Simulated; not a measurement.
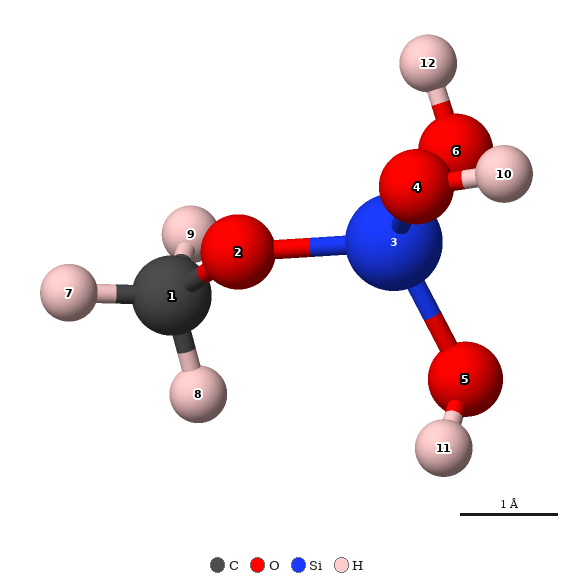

Fig. 1: The structure as given in the input (ball-and-stick view, seen at a tilt; atoms are numbered from 1 in the order of the input). Bond lengths as drawn: C–H 1.09 to 1.10 Å, C–O 1.41 Å, H–O 0.96 Å and O–Si 1.63 Å.

## Run report: CH6O4Si, molecular dynamics (part 1 of 2)

- system: CH6O4Si
- method: RKS r2SCAN/6-31G*

The geometry comes from this level: PBE0-D4/def2-TZVP. Figures and captions count atoms from 1; the log counts them from 0 in places.

Input:
```yaml
crystal:
  periodic: [false, false, false]
  atoms:
    - {symbol: C, position_ang: [-0.335735, -1.356386, 1.278398]}
    - {symbol: O, position_ang: [0.596607, -0.723069, 0.431785]}
    - {symbol: Si, position_ang: [0.227491, 0.533105, -0.531645]}
    - {symbol: O, position_ang: [1.655126, 0.849532, -1.257040]}
    - {symbol: O, position_ang: [-0.974345, 0.199323, -1.584718]}
    - {symbol: O, position_ang: [-0.380311, 1.809039, 0.285226]}
    - {symbol: H, position_ang: [0.176217, -2.165148, 1.802048]}
    - {symbol: H, position_ang: [-1.170789, -1.779510, 0.710220]}
    - {symbol: H, position_ang: [-0.741677, -0.660054, 2.019619]}
    - {symbol: H, position_ang: [1.658686, 1.571984, -1.886056]}
    - {symbol: H, position_ang: [-0.819968, -0.527373, -2.189104]}
    - {symbol: H, position_ang: [0.185797, 2.193258, 0.955367]}
basis:
  gaussian: {orbitals: "6-31G*"}
hamiltonian: {xc: {name: r2SCAN}}
md: {timestep: 1 fs, n_steps: 30, ensemble: nvt_nose_hoover, temperature: 500, initial_velocities: maxwell_boltzmann, seed: 322}
```

Run on 4 threads of Arm Neoverse V2, 23 GiB of memory available, shared host.

Command:
```bash
dft run in.yaml --threads 4 --pin off --events-out ev --progress --plain --max-ram 10444MiB
```

What the program printed:
```
Functional definition: r2SCAN
  name "r2SCAN"
  cite "Furness, Kaplan, Ning, Perdew & Sun, J. Phys. Chem. Lett. 11, 8208 (2020) doi:10.1021/acs.jpclett.0c02405"
  cite "Furness, Kaplan, Ning, Perdew & Sun, J. Phys. Chem. Lett. 11, 9248 (2020) doi:10.1021/acs.jpclett.0c03077"
  parent r2scan
  parameter k0 = 0.174
  parameter k1 = 0.065
  parameter a1 = 4.9479
  exchange = r2scan_x(k0 = k0, k1 = k1, a1 = a1)
  correlation = r2scan_c
1185 factors; their error is unknown
mean field evaluation 1: about -17184.6608 eV, gradient 9.2e1 eV
mean field evaluation 2: about -17166.3597 eV, gradient 1.4e2 eV
mean field evaluation 4: about -17198.9785 eV, gradient 3.8e0 eV
mean field evaluation 8: about -17198.9377 eV, gradient 2.1e-1 eV
mean field evaluation 16: about -17198.9378 eV, gradient 3.4e-5 eV
mean field -17198.93781353 eV, -632.0493067883 hartree, gradient 3.4e-5 eV, S^2 0.000000; 0 other end points of the search recorded, 0 dependent functions left out
the calculation of the forces begins
reference -17198.93782319 eV, -632.0493071436 hartree; 29, 29 occupied and 77, 77 virtual orbitals, 1185 factors
md step     0: t =     0.00 fs  T =   500.0 K  F+E_penalty+E_count = -17198.93781353 eV  E_kin = 0.646300 eV  conserved = -17198.29151353 eV  (27 SCF iters)
these checks for a lower state are left out or cut short: starts, cluster_reference, orbital_swaps, neighbouring_geometries, increment
1185 factors; their error is unknown
mean field -17198.88776784 eV, -632.0474676434 hartree, gradient 1.4e-5 eV, S^2 0.000000; 0 other end points of the search recorded, 0 dependent functions left out
the calculation of the forces begins
reference -17198.88777756 eV, -632.0474680003 hartree; 29, 29 occupied and 77, 77 virtual orbitals, 1185 factors
md step     1: t =     1.00 fs  T =   464.5 K  F+E_penalty+E_count = -17198.88776784 eV  E_kin = 0.600358 eV  conserved = -17198.28741128 eV  (30 SCF iters)
[... from here on the SCF iterations and repeated set-up lines of each step are left out, up to the last step ...]
md step     2: t =     2.00 fs  T =   360.7 K  F+E_penalty+E_count = -17198.74479102 eV  E_kin = 0.466269 eV  conserved = -17198.27853261 eV  (29 SCF iters)
md step     3: t =     3.00 fs  T =   282.0 K  F+E_penalty+E_count = -17198.63956008 eV  E_kin = 0.364449 eV  conserved = -17198.27515174 eV  (30 SCF iters)
md step     4: t =     4.00 fs  T =   267.2 K  F+E_penalty+E_count = -17198.62448293 eV  E_kin = 0.345339 eV  conserved = -17198.27923991 eV  (30 SCF iters)
md step     5: t =     5.00 fs  T =   275.7 K  F+E_penalty+E_count = -17198.64060540 eV  E_kin = 0.356387 eV  conserved = -17198.28440305 eV  (30 SCF iters)
md step     6: t =     6.00 fs  T =   260.1 K  F+E_penalty+E_count = -17198.61789448 eV  E_kin = 0.336176 eV  conserved = -17198.28202019 eV  (29 SCF iters)
md step     7: t =     7.00 fs  T =   241.6 K  F+E_penalty+E_count = -17198.59026771 eV  E_kin = 0.312270 eV  conserved = -17198.27844135 eV  (30 SCF iters)
md step     8: t =     8.00 fs  T =   254.4 K  F+E_penalty+E_count = -17198.60885710 eV  E_kin = 0.328860 eV  conserved = -17198.28061380 eV  (30 SCF iters)
md step     9: t =     9.00 fs  T =   287.2 K  F+E_penalty+E_count = -17198.65132043 eV  E_kin = 0.371219 eV  conserved = -17198.28094163 eV  (30 SCF iters)
md step    10: t =    10.00 fs  T =   327.7 K  F+E_penalty+E_count = -17198.70439998 eV  E_kin = 0.423531 eV  conserved = -17198.28199740 eV  (30 SCF iters)
md step    11: t =    11.00 fs  T =   362.5 K  F+E_penalty+E_count = -17198.75084256 eV  E_kin = 0.468586 eV  conserved = -17198.28373895 eV  (30 SCF iters)
md step    12: t =    12.00 fs  T =   373.0 K  F+E_penalty+E_count = -17198.76443160 eV  E_kin = 0.482078 eV  conserved = -17198.28423918 eV  (30 SCF iters)
md step    13: t =    13.00 fs  T =   348.3 K  F+E_penalty+E_count = -17198.73245343 eV  E_kin = 0.450245 eV  conserved = -17198.28451510 eV  (30 SCF iters)
md step    14: t =    14.00 fs  T =   291.2 K  F+E_penalty+E_count = -17198.65472063 eV  E_kin = 0.376436 eV  conserved = -17198.28099048 eV  (30 SCF iters)
md step    15: t =    15.00 fs  T =   247.5 K  F+E_penalty+E_count = -17198.59135671 eV  E_kin = 0.319971 eV  conserved = -17198.27445715 eV  (30 SCF iters)
md step    16: t =    16.00 fs  T =   274.5 K  F+E_penalty+E_count = -17198.63003023 eV  E_kin = 0.354858 eV  conserved = -17198.27863121 eV  (30 SCF iters)
md step    17: t =    17.00 fs  T =   329.3 K  F+E_penalty+E_count = -17198.70999037 eV  E_kin = 0.425681 eV  conserved = -17198.28825378 eV  (30 SCF iters)
md step    18: t =    18.00 fs  T =   319.6 K  F+E_penalty+E_count = -17198.69573272 eV  E_kin = 0.413107 eV  conserved = -17198.28712103 eV  (30 SCF iters)
md step    19: t =    19.00 fs  T =   255.5 K  F+E_penalty+E_count = -17198.60231865 eV  E_kin = 0.330210 eV  conserved = -17198.27712037 eV  (30 SCF iters)
md step    20: t =    20.00 fs  T =   236.4 K  F+E_penalty+E_count = -17198.57325941 eV  E_kin = 0.305617 eV  conserved = -17198.27312783 eV  (31 SCF iters)
md step    21: t =    21.00 fs  T =   298.1 K  F+E_penalty+E_count = -17198.66206276 eV  E_kin = 0.385269 eV  conserved = -17198.28283048 eV  (30 SCF iters)
md step    22: t =    22.00 fs  T =   346.6 K  F+E_penalty+E_count = -17198.73240719 eV  E_kin = 0.447993 eV  conserved = -17198.29115136 eV  (30 SCF iters)
md step    23: t =    23.00 fs  T =   301.2 K  F+E_penalty+E_count = -17198.66683906 eV  E_kin = 0.389274 eV  conserved = -17198.28503296 eV  (30 SCF iters)
md step    24: t =    24.00 fs  T =   218.8 K  F+E_penalty+E_count = -17198.55017386 eV  E_kin = 0.282857 eV  conserved = -17198.27540010 eV  (30 SCF iters)
md step    25: t =    25.00 fs  T =   191.2 K  F+E_penalty+E_count = -17198.51621008 eV  E_kin = 0.247194 eV  conserved = -17198.27761484 eV  (31 SCF iters)
md step    26: t =    26.00 fs  T =   209.7 K  F+E_penalty+E_count = -17198.54341766 eV  E_kin = 0.271086 eV  conserved = -17198.28146791 eV  (30 SCF iters)
md step    27: t =    27.00 fs  T =   233.9 K  F+E_penalty+E_count = -17198.57336983 eV  E_kin = 0.302316 eV  conserved = -17198.28081975 eV  (30 SCF iters)
md step    28: t =    28.00 fs  T =   260.5 K  F+E_penalty+E_count = -17198.60721721 eV  E_kin = 0.336746 eV  conserved = -17198.28097478 eV  (30 SCF iters)
md step    29: t =    29.00 fs  T =   287.7 K  F+E_penalty+E_count = -17198.64343383 eV  E_kin = 0.371856 eV  conserved = -17198.28293487 eV  (30 SCF iters)
these checks for a lower state are left out or cut short: starts, cluster_reference, orbital_swaps, neighbouring_geometries, increment
1185 factors; their error is unknown
mean field -17198.65952294 eV, -632.0390797978 hartree, gradient 1.4e-5 eV, S^2 0.000000; 0 other end points of the search recorded, 0 dependent functions left out
the calculation of the forces begins
reference -17198.65953260 eV, -632.0390801528 hartree; 29, 29 occupied and 77, 77 virtual orbitals, 1185 factors
1185 factors; their error is unknown
mean field evaluation 256: about -17198.6595 eV, gradient 2.1e-1 eV
mean field -17198.65952294 eV, -632.0390797978 hartree, gradient 1.4e-5 eV, S^2 0.000000; 1 other end points of the search recorded, 0 dependent functions left out
the calculation of the forces begins
reference -17198.65953260 eV, -632.0390801528 hartree; 29, 29 occupied and 77, 77 virtual orbitals, 1185 factors
md step    30: t =    30.00 fs  T =   301.0 K  F+E_penalty+E_count = -17198.65952294 eV  E_kin = 0.389017 eV  conserved = -17198.28281485 eV  (29 SCF iters)
```

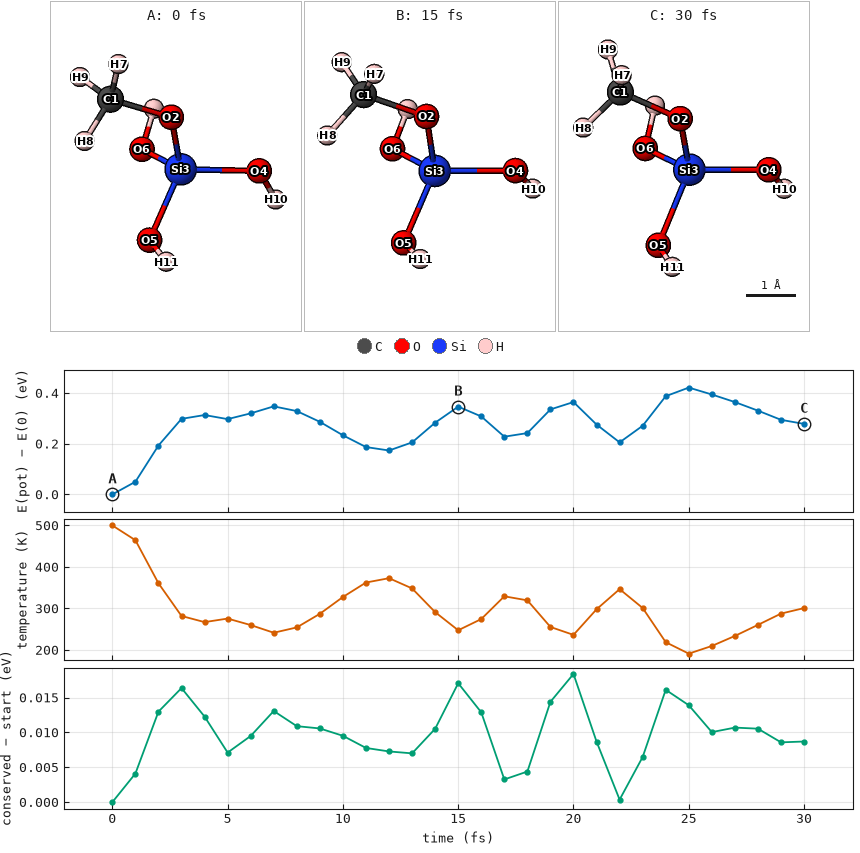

Fig. 2: Frames of the molecular dynamics (ball-and-stick, seen at a tilt) above the curves, on which the letters mark them. The trajectory kept here has 31 frames over 30 fs. The temperature starts at 500 K, ranges from 191 to 500 K and averages 269 K over the second half. The potential energy ends 0.278 eV above its first value. The conserved quantity stays within 0.018 eV. After an unweighted best fit of the last frame on the first, the root-mean-square displacement is 0.31 Å, and H8 has moved furthest (0.63 Å).

```
Total energy: -17198.65953260 eV, -632.0390801528 hartree
Atom 0 at    -0.261777    -1.262988     1.379640 Å, force    -0.131125    -0.543013    -1.048106 eV/Å
Atom 1 at     0.588878    -0.746316     0.387676 Å, force     0.753855    -0.666968     0.344346 eV/Å
Atom 2 at     0.234592     0.521902    -0.547130 Å, force    -1.787962     0.456536    -1.077839 eV/Å
Atom 3 at     1.701295     0.804749    -1.239976 Å, force     0.026830     0.976918    -0.196876 eV/Å
Atom 4 at    -0.999672     0.251997    -1.704380 Å, force     1.106377    -0.167948     0.829398 eV/Å
Atom 5 at    -0.474918     1.753039     0.339647 Å, force     0.679016    -0.216237    -0.266013 eV/Å
Atom 6 at    -0.029227    -2.286513     1.602878 Å, force     0.222568    -1.010440    -0.518540 eV/Å
Atom 7 at    -1.277116    -1.175071     1.055250 Å, force    -1.058076    -0.111970    -0.010372 eV/Å
Atom 8 at    -0.143645    -0.823164     2.320391 Å, force     0.267295     1.599082     1.594924 eV/Å
Atom 9 at     1.769318     1.687046    -1.662878 Å, force    -0.041412    -0.626877     0.156077 eV/Å
Atom 10 at    -0.883088    -0.523281    -2.292642 Å, force     0.144595     0.519796     0.497204 eV/Å
Atom 11 at     0.066396     2.085923     1.078943 Å, force    -0.181961    -0.208877    -0.304203 eV/Å
Dipole moment:     0.126548     0.027840     0.169394 e Å
```

Trajectory as extended XYZ (Å, eV, eV/Å), 31 frames, from step=0 to step=30:
```
12
Properties=species:S:1:pos:R:3:forces:R:3 step=0 time_fs=0.0 energy=-17198.93781 temperature=500.0
C    -0.3357   -1.3564    1.2784   -0.1536  -0.0505   0.0932
O     0.5966   -0.7231    0.4318    0.4707  -0.3115   0.1159
Si    0.2275    0.5331   -0.5316   -0.0753   0.0292  -0.0008
O     1.6551    0.8495   -1.2570    0.5586  -0.2486   0.0397
O    -0.9743    0.1993   -1.5847   -0.5169   0.2299  -0.0963
O    -0.3803    1.8090    0.2852   -0.4975   0.2851  -0.0244
H     0.1762   -2.1651    1.8020    0.0712  -0.0972   0.0598
H    -1.1708   -1.7795    0.7102   -0.1176  -0.0487  -0.0914
H    -0.7417   -0.6601    2.0196   -0.0570   0.1111   0.0952
H     1.6587    1.5720   -1.8861   -0.0561   0.3018  -0.2449
H    -0.8200   -0.5274   -2.1891    0.1086  -0.3110  -0.2142
H     0.1858    2.1933    0.9554    0.2649   0.1104   0.2683
12
Properties=species:S:1:pos:R:3:forces:R:3 step=1 time_fs=1.0 energy=-17198.88777 temperature=464.5
C    -0.3316   -1.3532    1.2822   -0.6962  -0.0744   0.7906
O     0.5979   -0.7258    0.4303    0.4048  -0.2148   0.2799
Si    0.2222    0.5342   -0.5368    0.4356   0.0638   0.3219
O     1.6589    0.8465   -1.2571    0.5093   0.6696  -0.7177
O    -0.9706    0.2050   -1.5830   -0.6308  -0.7705  -1.0947
O    -0.3838    1.8041    0.2870   -0.3199   0.4994   0.2346
H     0.1665   -2.1790    1.8284   -0.0779   0.2091  -0.4303
H    -1.1820   -1.7569    0.6908    0.2368   0.0850   0.3561
H    -0.7414   -0.6721    2.0884    0.3090  -0.2990  -0.8549
H     1.6817    1.5983   -1.8916   -0.1420  -0.6819   0.6028
H    -0.8077   -0.5440   -2.1955   -0.0900   0.5773   0.5061
H     0.1841    2.1990    0.9591    0.0614  -0.0637   0.0055
12
Properties=species:S:1:pos:R:3:forces:R:3 step=2 time_fs=2.0 energy=-17198.74479 temperature=360.7
C    -0.3280   -1.3501    1.2867   -1.0737  -0.1833   1.2452
O     0.5995   -0.7286    0.4290    0.3505  -0.1133   0.4060
Si    0.2171    0.5353   -0.5419    0.9507   0.0962   0.6526
O     1.6629    0.8438   -1.2577    0.4449   1.1885  -1.0909
O    -0.9673    0.2102   -1.5818   -0.7941  -1.3988  -1.7598
O    -0.3874    1.7995    0.2889   -0.1434   0.7004   0.4757
H     0.1561   -2.1909    1.8506   -0.1549   0.4195  -0.8202
H    -1.1909   -1.7336    0.6747    0.4857   0.1505   0.7205
H    -0.7381   -0.6871    2.1490    0.5251  -0.4601  -1.5420
H     1.7033    1.6181   -1.8914   -0.2325  -1.2571   1.0612
H    -0.7963   -0.5551   -2.1971   -0.2244   1.0917   0.8960
H     0.1830    2.2042    0.9630   -0.1339  -0.2342  -0.2444
12
Properties=species:S:1:pos:R:3:forces:R:3 step=3 time_fs=3.0 energy=-17198.63956 temperature=282.0
C    -0.3253   -1.3472    1.2922   -1.2576  -0.2792   1.4273
O     0.6013   -0.7315    0.4279    0.3072   0.0045   0.4785
Si    0.2122    0.5364   -0.5467    1.4450   0.1118   0.9831
O     1.6673    0.8419   -1.2588    0.3118   1.1951  -1.0166
O    -0.9645    0.2145   -1.5818   -1.0029  -1.5347  -1.9919
O    -0.3911    1.7953    0.2912   -0.0603   0.8076   0.5760
H     0.1442   -2.1987    1.8649   -0.1378   0.4735  -1.0605
H    -1.1952   -1.7087    0.6656    0.5682   0.1328   0.9418
H    -0.7298   -0.7064    2.1948    0.5998  -0.4000  -1.9145
H     1.7227    1.6258   -1.8810   -0.2803  -1.3036   1.0645
H    -0.7871   -0.5557   -2.1901   -0.2702   1.1145   0.8720
H     0.1806    2.2071    0.9645   -0.2230  -0.3222  -0.3597
12
Properties=species:S:1:pos:R:3:forces:R:3 step=4 time_fs=4.0 energy=-17198.62448 temperature=267.2
C    -0.3235   -1.3444    1.2988   -1.2468  -0.3019   1.3548
O     0.6033   -0.7344    0.4271    0.2712   0.1413   0.4929
Si    0.2079    0.5376   -0.5512    1.8916   0.1016   1.2996
O     1.6718    0.8407   -1.2606    0.0866   0.6714  -0.5195
O    -0.9622    0.2179   -1.5830   -1.2501  -1.1645  -1.7879
O    -0.3949    1.7915    0.2937   -0.1083   0.7848   0.4873
H     0.1309   -2.2020    1.8692   -0.0310   0.3524  -1.1347
H    -1.1941   -1.6826    0.6655    0.4653   0.0396   0.9931
H    -0.7158   -0.7296    2.2223    0.5598  -0.1691  -1.9760
H     1.7394    1.6211   -1.8604   -0.2557  -0.8011   0.6360
H    -0.7804   -0.5457   -2.1748   -0.2169   0.6369   0.4466
H     0.1761    2.2070    0.9625   -0.1658  -0.2915  -0.2922
12
Properties=species:S:1:pos:R:3:forces:R:3 step=5 time_fs=5.0 energy=-17198.64061 temperature=275.7
C    -0.3228   -1.3419    1.3065   -1.0308  -0.2536   1.0218
O     0.6054   -0.7372    0.4266    0.2348   0.2895   0.4553
Si    0.2042    0.5388   -0.5553    2.2662   0.0619   1.5843
O     1.6764    0.8399   -1.2628   -0.2201  -0.3205   0.3075
O    -0.9607    0.2206   -1.5852   -1.5274  -0.3743  -1.2343
O    -0.3987    1.7883    0.2966   -0.2700   0.6478   0.2386
H     0.1174   -2.2020    1.8625    0.1468   0.0669  -1.0484
H    -1.1884   -1.6562    0.6749    0.1821  -0.1098   0.8680
H    -0.6964   -0.7544    2.2309    0.4194   0.2079  -1.7100
H     1.7537    1.6087   -1.8337   -0.1506   0.1858  -0.1324
H    -0.7758   -0.5295   -2.1552   -0.0682  -0.2463  -0.2812
H     0.1700    2.2040    0.9577    0.0176  -0.1553  -0.0692
12
Properties=species:S:1:pos:R:3:forces:R:3 step=6 time_fs=6.0 energy=-17198.61789 temperature=260.1
C    -0.3229   -1.3397    1.3150   -0.5972  -0.2038   0.3944
O     0.6077   -0.7398    0.4264    0.1867   0.4324   0.3800
Si    0.2014    0.5401   -0.5588    2.5498  -0.0066   1.8156
O     1.6808    0.8389   -1.2647   -0.5366  -1.3893   1.1344
O    -0.9601    0.2231   -1.5882   -1.7726   0.4614  -0.6395
O    -0.4027    1.7854    0.2996   -0.4702   0.4654  -0.0637
H     0.1053   -2.2013    1.8458    0.3581  -0.3286  -0.8331
H    -1.1811   -1.6307    0.6926   -0.2450  -0.2851   0.5875
H    -0.6730   -0.7772    2.2231    0.1850   0.7236  -1.0777
H     1.7665    1.5980   -1.8083   -0.0098   1.2590  -0.9110
H    -0.7719   -0.5158   -2.1383    0.1057  -1.1499  -0.9937
H     0.1641    2.1996    0.9523    0.2458   0.0215   0.2067
12
Properties=species:S:1:pos:R:3:forces:R:3 step=7 time_fs=7.0 energy=-17198.59027 temperature=241.6
C    -0.3235   -1.3375    1.3239    0.0122  -0.2698  -0.5118
O     0.6101   -0.7422    0.4264    0.1146   0.5488   0.2851
Si    0.1993    0.5413   -0.5617    2.7290  -0.0988   1.9720
O     1.6849    0.8370   -1.2659   -0.7210  -1.7517   1.4015
O    -0.9606    0.2259   -1.5916   -1.8466   0.6999  -0.4879
O    -0.4069    1.7828    0.3025   -0.5910   0.3410  -0.2650
H     0.0966   -2.2037    1.8211    0.5376  -0.7107  -0.5558
H    -1.1761   -1.6080    0.7159   -0.7206  -0.4395   0.2245
H    -0.6478   -0.7931    2.2050   -0.1127   1.3346  -0.1073
H     1.7792    1.5995   -1.7916    0.0504   1.6277  -1.1406
H    -0.7669   -0.5130   -2.1308    0.1540  -1.4209  -1.2001
H     0.1605    2.1953    0.9489    0.3940   0.1395   0.3853
12
Properties=species:S:1:pos:R:3:forces:R:3 step=8 time_fs=8.0 energy=-17198.60886 temperature=254.4
C    -0.3241   -1.3356    1.3323    0.6178  -0.5022  -1.4682
O     0.6125   -0.7442    0.4265    0.0108   0.6220   0.1835
Si    0.1983    0.5425   -0.5639    2.7943  -0.2056   2.0380
O     1.6886    0.8341   -1.2663   -0.6885  -1.0525   0.9257
O    -0.9622    0.2291   -1.5952   -1.6773   0.0997  -0.9269
O    -0.4116    1.7804    0.3053   -0.5385   0.3486  -0.2543
H     0.0930   -2.2130    1.7911    0.6026  -0.9003  -0.3031
H    -1.1780   -1.5895    0.7414   -1.0777  -0.5154  -0.0900
H    -0.6237   -0.7962    2.1858   -0.3661   1.8624   0.9230
H     1.7924    1.6165   -1.7858   -0.0475   0.9324  -0.6377
H    -0.7605   -0.5238   -2.1349    0.0048  -0.8138  -0.7469
H     0.1607    2.1924    0.9491    0.3654   0.1246   0.3570
12
Properties=species:S:1:pos:R:3:forces:R:3 step=9 time_fs=9.0 energy=-17198.65132 temperature=287.2
C    -0.3242   -1.3341    1.3396    0.9252  -0.7320  -1.9980
O     0.6150   -0.7459    0.4268   -0.1231   0.6468   0.0793
Si    0.1981    0.5436   -0.5654    2.7409  -0.3158   2.0095
O     1.6919    0.8306   -1.2662   -0.5269   0.1040   0.1792
O    -0.9649    0.2323   -1.5994   -1.3615  -0.8367  -1.5539
O    -0.4165    1.7783    0.3080   -0.3206   0.4702  -0.0576
H     0.0952   -2.2309    1.7582    0.5014  -0.7633  -0.1279
H    -1.1902   -1.5760    0.7660   -1.1399  -0.4716  -0.2249
H    -0.6031   -0.7815    2.1755   -0.4066   1.9646   1.4548
H     1.8052    1.6424   -1.7862   -0.2317  -0.2206   0.1274
H    -0.7540   -0.5424   -2.1461   -0.2295   0.1637  -0.0323
H     0.1644    2.1907    0.9528    0.1723  -0.0093   0.1443
```

Run time: the run behind this (12 atoms in its input) took 58 s on 4 threads of Arm Neoverse V2. The machine was shared with other jobs. The program was a development build.
